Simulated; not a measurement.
Run report: Si16O, geometry relaxation (part 1 of 5)

Si16O (slab, 17 atoms in the cell), computed with DFT PBE, scalar-relativistic, plane waves, PAW, PAW set soft_1, spin-polarised.

The structure derives from an entry of the Crystallography Open Database. The input holds or restrains some coordinates. Figures and captions count atoms from 1; the log counts them from 0 in places.

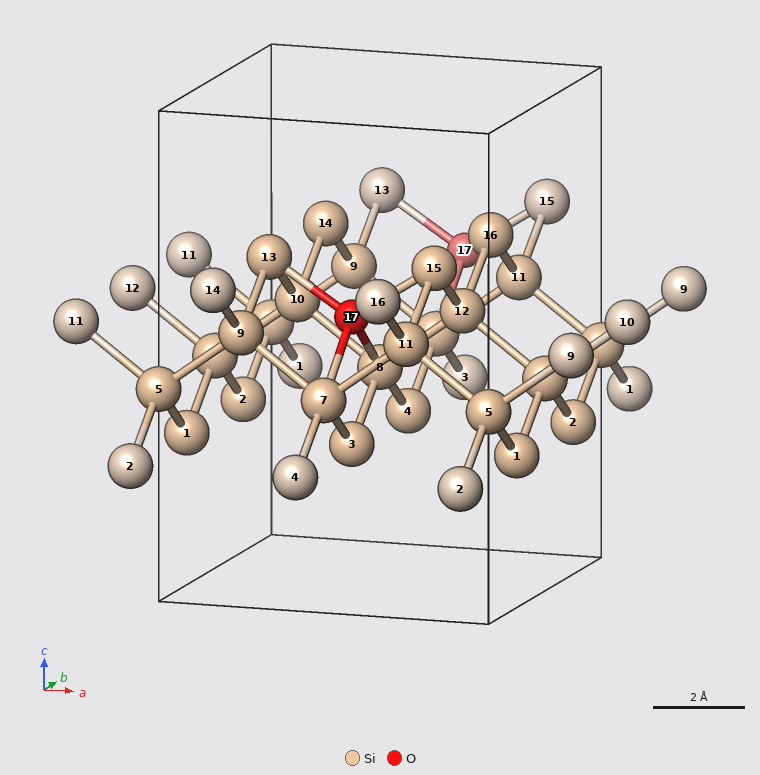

Fig. 1: The starting structure (ball-and-stick view of the cell of the calculation, with the vacuum cut short, seen slightly off an axis; neighbours outside the cell are drawn fainter; atoms are numbered from 1 in the order of the input). Near neighbours in the crystal (not all of them lie inside the picture): Si has 2 Si at 2.35 to 2.37 Å; Si has 4 Si at 2.35 to 2.39 Å; Si has 1 O at 2.45 Å and 4 Si at 2.37 to 2.39 Å; Si has 1 O at 2.29 Å and 2 Si at 2.35 Å; O has 4 Si at 2.29 to 2.45 Å.

**Input file**
```yaml
crystal:
  lattice:
    - [7.7350714452, 0.0, 0.0]
    - [0.0, 7.7350714452, 0.0]
    - [0.0, 0.0, 19.6115149267]
  atoms:
    - { symbol: Si, position: [0.0, 0.25, 0.2039618059] }
    - { symbol: Si, position: [0.0, 0.75, 0.2039618059] }
    - { symbol: Si, position: [0.5, 0.25, 0.2039618059] }
    - { symbol: Si, position: [0.5, 0.75, 0.2039618059] }
    - { symbol: Si, position: [0.0, 0.0, 0.2736851482] }
    - { symbol: Si, position: [0.0, 0.5, 0.2736851482] }
    - { symbol: Si, position: [0.5, 0.0, 0.2736851482] }
    - { symbol: Si, position: [0.5, 0.5, 0.2736851482] }
    - { symbol: Si, position: [0.25, 0.0, 0.3452315363] }
    - { symbol: Si, position: [0.25, 0.5, 0.3452315363] }
    - { symbol: Si, position: [0.75, 0.0, 0.3452315363] }
    - { symbol: Si, position: [0.75, 0.5, 0.3452315363] }
    - { symbol: Si, position: [0.25, 0.25, 0.4136098082] }
    - { symbol: Si, position: [0.25, 0.75, 0.4136098082] }
    - { symbol: Si, position: [0.75, 0.25, 0.4136098082] }
    - { symbol: Si, position: [0.75, 0.75, 0.4136098082] }
    - { symbol: O, position: [0.5, 0.25, 0.3507232286], spin: 2.0 }
basis:
  ecutwfc: 420
kpoints:
  mp_grid: { grid: [4, 4, 1] }
hamiltonian:
  xc: pbe
  pseudopotentials: { kind: paw, paw: { folder: soft_1 } }
scf:
  occupations: { method: gaussian, width: 0.05 }
output:
  forces: true
  eigenvalues: true
  populations: true
magnetization:
  spin_polarized: true
relax:
  adjacent_minimum: "off"
  f_tol: 0.025
  max_steps: 16
  constraints:
    - { sites: [0, 1, 2, 3, 4, 5, 6, 7, 8, 9, 10, 11, 12, 13, 14, 15] }
    - { sites: [16], fix: xy }
efield:
  axis: 3
  dipole_correction: true
  ramp_width: 0.04
```

Run as:
```bash
dft run input.yaml --threads 4 --pin off --max-ram 12288MiB --backend cpu --events-out ev --progress --plain --runs-dir out
```

**The program's output**
```
Engine: dft, aarch64-unknown-linux-gnu
Pseudopotentials: kind: paw
Pseudopotential: Si, paw, valence charge 4, recommended cutoff 420 eV (normal), [file]
Pseudopotential: O, paw, valence charge 6, recommended cutoff 420 eV (normal), [file]
Functional definition: PBE
  parameter kappa = 0.804
  parameter beta = 0.06672455060314922
  exchange = pbe_x(kappa = kappa, mu = beta*pi^2/3)
  correlation = pbe_c(beta = beta)
Crystal: 17 atoms, lattice volume = 1173.383 Å³
Basis set: ecut = 420 eV, 22909 PW (Γ), exchange–correlation on 108×108×270 points (8 copies of the dense FFT grid, shifted against one another)
Bands: 53, of which v1, the nominal top of the filled ones, is band 35 counted from 1 (34 counted from 0)
Symmetry: 4 space group operations
k-points: 9 of 16
Non-local potential: Si, projectors of the file, l = 0: 2, l = 1: 2, l = 2: 1
Non-local potential: O, projectors of the file, l = 0: 2, l = 1: 2, l = 2: 1
PAW form: soft (Blöchl's): semilocal exchange-correlation on the pseudo side does not see the compensation charge
PAW one-centre angular grid: Si, 110 points (default); XC on 64 Gauss nodes
PAW one-centre angular grid: O, 110 points (default); XC on 64 Gauss nodes
Initial density: superposition of atomic densities (neutral atoms: chi_scale 0, normalization atom)
Starting moments: Σ|m| = 2 μB on 1 of 17 sites
Initial wavefunctions: pseudopotential atomic-orbital guess
Functional: x = pbe(κ = 0.804, μ = 0.2195149727645171), c = pbe(β = 0.06672455060314922)
```

Time and hardware: the PBE relaxation behind this (17 atoms in its input) took 16 min of wall time on 4 threads of Arm Neoverse N1, with a peak memory of 2.1 GiB. The host was shared, so the time is rough. The program was a development build.
